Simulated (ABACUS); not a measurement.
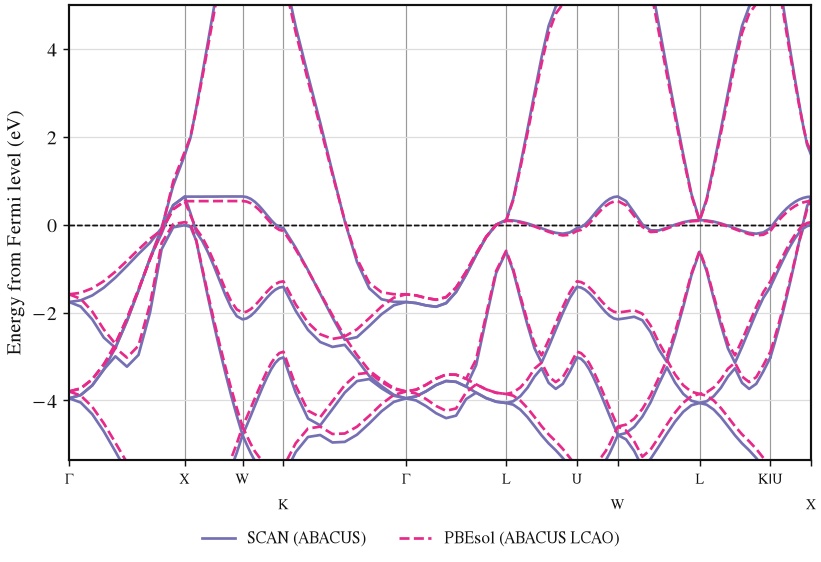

Band structures of fcc Pt, space group Fm-3m, 1 atom in the primitive cell (cubic a = 3.922 Å), by two methods on the same cell. Each is counted from its own Fermi level.

**What changes from one method to the other?**

Both give a metal. Levels within 1 eV of the Fermi level differ by 0.06 eV on average and by 0.14 eV at most (between Γ and X). Filled levels 1 to 5 eV under it lie 0.15 eV deeper on average in SCAN (ABACUS) than in PBEsol (ABACUS LCAO).

Settings. SCAN (ABACUS): SG15 ONCV 1.2 PBE, no spin polarisation, no spin-orbit coupling, 1320 eV cutoff, Fermi-Dirac smearing of 0.05 eV (ABACUS 3.10.1). PBEsol (ABACUS LCAO): SG15 ONCV 1.2 PBE, DZP LCAO (the cutoffs set its grid) basis, no spin polarisation, no spin-orbit coupling, Fermi-Dirac smearing of 0.05 eV (ABACUS 3.10.1).

The two runs differ in basis as well. The density is read from an earlier self-consistent run, whose mesh may be coarse. The potentials were made for another functional. Spin-orbit coupling is left out, which matters for Pt. PBEsol (ABACUS LCAO): the atomic orbitals were generated for these runs and aren't a published set. PBEsol (ABACUS LCAO): the basis of atomic orbitals isn't converged, which shifts gaps and empty levels.

Wall time of the runs: PBEsol band structure, 0.45 s on 4 MPI ranks of AMD EPYC 9R45 (Zen 5); SCAN band structure, 16 s on 4 MPI ranks of Intel Xeon 6975P-C (Granite Rapids). Launch command: `OMP_NUM_THREADS=1 mpirun -np 4 abacus > log`. This isn't a like-for-like benchmark. The hosts were shared, so the times are rough.
